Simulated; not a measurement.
**Na2S: single-point calculation**

The run: single-point calculation of Na2S (P1, 3 atoms in the cell). Method and program: DFT r2SCAN, scalar-relativistic, plane waves, PAW, no spin polarisation.

The structure derives from an entry of the Crystallography Open Database. It belongs to a series of runs on one base structure; here: atom 1 (Na) moved by (-0.600, -0.300) A along y and z. Figures and captions count atoms from 1; the log counts them from 0 in places.

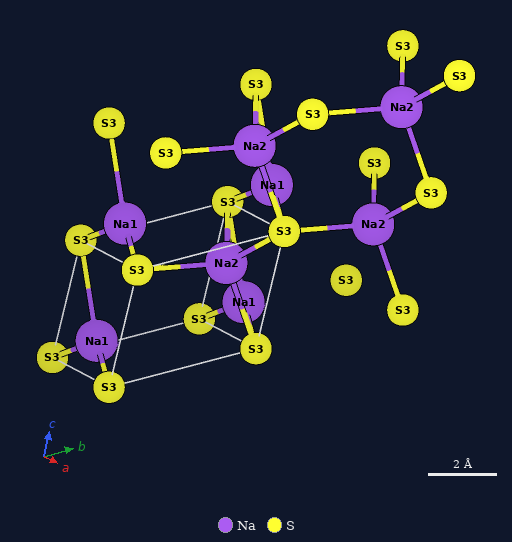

Fig. 1: The structure (ball-and-stick view of the cell of the calculation, set on other vectors, repeated 1 × 2 × 2, seen slightly off an axis; atoms are numbered from 1 in the order of the input).

The input:
```yaml
crystal:
  lattice:
    - [0.0, 3.263, 3.263]
    - [3.263, 0.0, 3.263]
    - [3.263, 3.263, 0.0]
  atoms:
    - { symbol: Na, position: [0.1120901011, 0.2959699663, 0.2040300337] }
    - { symbol: Na, position: [0.75, 0.75, 0.75] }
    - { symbol: S, position: [0.0, 0.0, 0.0] }
basis:
  ecutwfc: 500
kpoints:
  mp_grid: { grid: [6, 6, 6] }
hamiltonian:
  xc: r2scan
scf:
  occupations: { method: gaussian, width: 0.05 }
output:
  forces: true
  stress: true
  eigenvalues: true
```

Output:
```
Engine: dft, x86_64-unknown-linux-gnu
Pseudopotentials: kind: paw
Pseudopotential: Na, paw, valence charge 9, recommended cutoff 500 eV (meta_gga), Na.paw
Pseudopotential: S, paw, valence charge 6, recommended cutoff 500 eV (meta_gga), S.paw
Functional definition: r2SCAN
  parameter k0 = 0.174
  parameter k1 = 0.065
  parameter a1 = 4.9479
  exchange = r2scan_x(k0 = k0, k1 = k1, a1 = a1)
  correlation = r2scan_c
Crystal: 3 atoms, lattice volume = 69.483 Å³
Basis set: ecut = 500 eV, 1807 PW (Γ), exchange–correlation on 144×144×144 points (64 copies of the dense FFT grid, shifted against one another)
Bands: 16, of which v1, the nominal top of the filled ones, is band 12 counted from 1 (11 counted from 0)
Symmetry: 1 space group operations
Space group: P1 (ITA 1), of the structure as read, at distance tolerance 4.1e-5 Å
k-points: 112 of 216 (time reversal used)
Non-local potential: Na, projectors of the file, l = 0: 3, l = 1: 2, l = 2: 1
Non-local potential: S, projectors of the file, l = 0: 2, l = 1: 2, l = 2: 2
PAW form: soft (Blöchl's): semilocal exchange-correlation on the pseudo side does not see the compensation charge
PAW frozen core: Na, regenerated for the run's functional (the file was generated under x = pbe(κ = 0.804, μ = 0.2195149727645171), c = pbe(β = 0.06672455060314922))
PAW frozen core: S, regenerated for the run's functional (the file was generated under x = pbe(κ = 0.804, μ = 0.2195149727645171), c = pbe(β = 0.06672455060314922))
PAW one-centre angular grid: Na, 302 points (default); XC on 339 of its mesh's 2595 points in the sphere
PAW one-centre angular grid: S, 302 points (default); XC on 160 Gauss nodes
Initial density: superposition of atomic densities (neutral atoms: chi_scale 0, normalization atom), corrected by the library's trained network
Initial wavefunctions: pseudopotential atomic-orbital guess
Functional: x = r2scan, c = r2scan; τ floored in thin density (d = 2e-4 eV/Å³)
SCF iter   1: F=—  HF=-3886.265450 eV  |F-HF|=—  |Δ(HF+E_count)|=         —  Δρ=7.39e-3  dr2=1.73e-2  dr2_τ=5.14e-3  ethr=1.77e-3  ⟨swp⟩=5.8  Hψ=8809  notcnv=0
preconditioner: auto → none  [insulator: Δε(μ)=2.832 eV  Ē_g=10.292 eV  σ=0.050 eV  W_gap=1.00  n_scr=14 (ndim 8)  ℏωp=12.6 eV  f_vac=0.118  D(μ)=0.00/eV (n_scr^D=0)  ε∞_Penn≈2.5]
SCF iter   2: F=—  HF=-3886.278727 eV  |F-HF|=—  |Δ(HF+E_count)|=   1.33e-2  Δρ=1.84e-3  dr2=1.34e-3  dr2_τ=3.79e-4  ethr=7.23e-5  ⟨swp⟩=2.0  Hψ=4480  notcnv=0
SCF iter   3: F=—  HF=-3886.279122 eV  |F-HF|=—  |Δ(HF+E_count)|=   3.95e-4  Δρ=5.94e-4  dr2=1.36e-4  dr2_τ=1.19e-5  ethr=5.58e-6  ⟨swp⟩=2.0  Hψ=3140  notcnv=0
SCF iter   4: F=—  HF=-3886.279181 eV  |F-HF|=—  |Δ(HF+E_count)|=   5.98e-5  Δρ=9.58e-5  dr2=8.09e-6  dr2_τ=6.73e-7  ethr=5.66e-7  ⟨swp⟩=2.0  Hψ=2155  notcnv=0
SCF iter   5: F=—  HF=-3886.279181 eV  |F-HF|=—  |Δ(HF+E_count)|=   3.18e-8  Δρ=2.15e-5  dr2=9.34e-8  dr2_τ=3.81e-8  ethr=3.37e-8  ⟨swp⟩=2.0  Hψ=2149  notcnv=0
SCF iter   6: F=-3886.279182 eV  HF=-3886.279182 eV  |F-HF|=6.73e-9  |Δ(HF+E_count)|=   1.88e-7  Δρ=4.94e-6  dr2=8.27e-9  dr2_τ=3.11e-9  ethr=3.89e-10  ⟨swp⟩=2.2  Hψ=6752  notcnv=0
SCF 1 converged in 6 iterations: F = -3886.279182 eV  dr2 = 8.27e-9
  greatest PAW one-centre occupation: 1.000 electrons in one spin orbital (limit 2), on the Na atom at site 0 (counted from 0), in its partial waves of l = 0
```

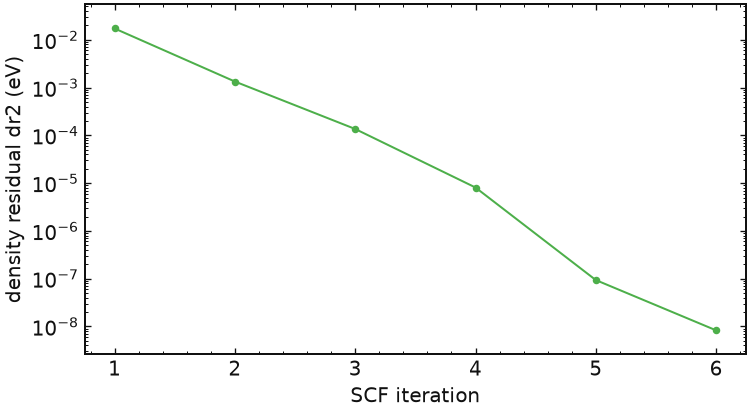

Fig. 2: Convergence of the self-consistent field: density residual dr2 against the SCF iteration. The residual falls at every step.

```
SCF converged after 6 iterations
Free energy (F): -3886.279182 eV
Harris-Foulkes:  -3886.279182 eV  (|F-HF|=6.73e-9)
Internal energy: -3886.279182 eV  (E = F + TS)
E sigma→0 (E₀):  -3886.279182 eV
Fermi energy:    3.380824 eV
--- Per-component energies (eV) ---
  E_band       = -469.147852
  E_kinetic    = 350.679306
  E_local      = -2872.262726  (includes V_loc(G=0)·N_el)
  E_nonlocal   = 260.489081
  E_hartree    = 1047.541671
  E_xc         = -166.783815
  E_vxc        = -206.989923  (∫ρ·V_xc dr)
  E_paw        = -1144.862596  (= ΣΔE_a)
  E_vpaw       = -110.464964  (= ΣTr[D̂ρ^β])
  E_aug_tail   = -0.000003  (compensation charges beyond the density's cutoff)
  E_vtau       = 14.318291  (kinetic-family band-sum trace: ∫τ·v_τ [+ j·A + Jᵃ·Aᵃ] dr)
  E_ewald      = -1360.917800
  E_core_change = -0.162301  (= ΣΔE_core)
  E_smearing   = -0.000000  (= −TS)
  E_closure    = -0.000000  (closes the sum)
  Σ components = -3886.279182   (vs F -3886.279182, Δ=0.00e0)
--- Forces (eV/Å), atoms counted from 1 ---
  atom   1  Na     1.12594539     1.60642652     1.10326317
  atom   2  Na    -0.01948807    -0.55102732    -0.17278920
  atom   3  S     -1.10649511    -1.05533051    -0.93043486
  max |Σ_I F_I| component: 6.87e-5 eV/Å
--- Stress (GPa, compression-positive) ---
        3.361377       2.143003       3.464488
        2.143003       2.467593       1.195315
        3.464488       1.195316       2.574571
  P = ⅓ Tr σ = 2.8012 GPa (28.012 kbar)
--- Band table (eV; the first three rows and the last of 112) ---
  k-point 0: bands = ["-50.8775", "-50.8352", "-21.3994", "-21.3047", "-21.2810", "-21.2687", "-21.2323", "-21.2149", "-8.8110", "1.6058", "1.7925", "1.9671", "4.7945", "10.1311", "10.1629", "10.5073"]
  k-point 1: bands = ["-50.8767", "-50.8360", "-21.4002", "-21.3079", "-21.2823", "-21.2696", "-21.2299", "-21.2149", "-8.7517", "1.2589", "1.5842", "1.8951", "5.5503", "9.7284", "10.2188", "10.5523"]
  k-point 2: bands = ["-50.8750", "-50.8376", "-21.4019", "-21.3151", "-21.2834", "-21.2723", "-21.2244", "-21.2154", "-8.6292", "0.4963", "1.5277", "1.8171", "6.7113", "9.0633", "9.7093", "9.9420"]
  k-point 111: bands = ["-50.8762", "-50.8363", "-21.4002", "-21.3016", "-21.2874", "-21.2778", "-21.2402", "-21.2151", "-8.5283", "0.0807", "1.6745", "1.7935", "7.2064", "8.5143", "9.4898", "9.6420"]
```

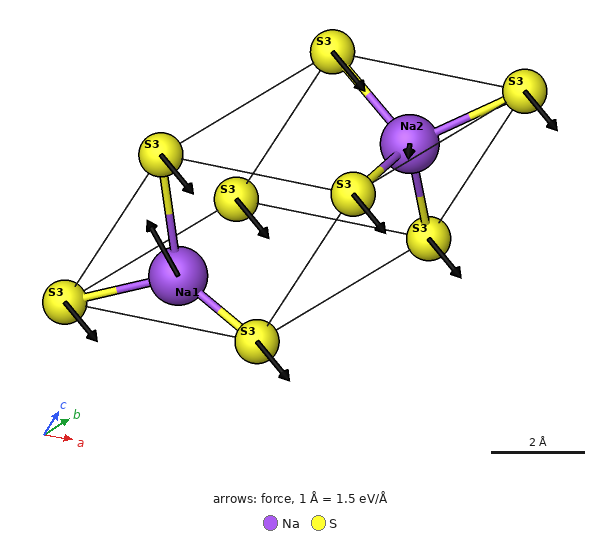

Fig. 3: Forces on the atoms as black arrows (ball-and-stick view of the cell of the calculation, set on other vectors, seen at an oblique angle; atoms are numbered from 1 in the order of the input). The largest act on Na1 (2.25 eV/Å); S3 (1.79 eV/Å). The geometry is not a stationary point of this energy.

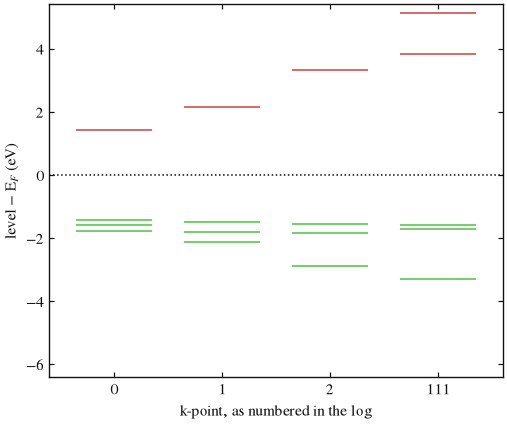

Fig. 4: Kohn–Sham levels near the Fermi level (dotted) at the few k-points that the log prints; levels within 0.02 eV of each other stand side by side. Among these points the highest filled and lowest empty levels are 2.83 eV apart, which is the gap on the mesh.

Key numbers:

- outcome: converged
- space group (tolerance 0.01 Å): P1 (1)
- electrons treated: 24
- free energy: −3886.2792 eV
- Fermi energy: 3.381 eV
- gap on the k-point mesh: 2.83 eV
- pressure: 2.80 GPa
- largest force (length of the vector): 2.251 eV/Å
- hardware: 1 thread of an x86-64 CPU, shared host
- wall time: 15 s
- peak memory: 0.69 GiB
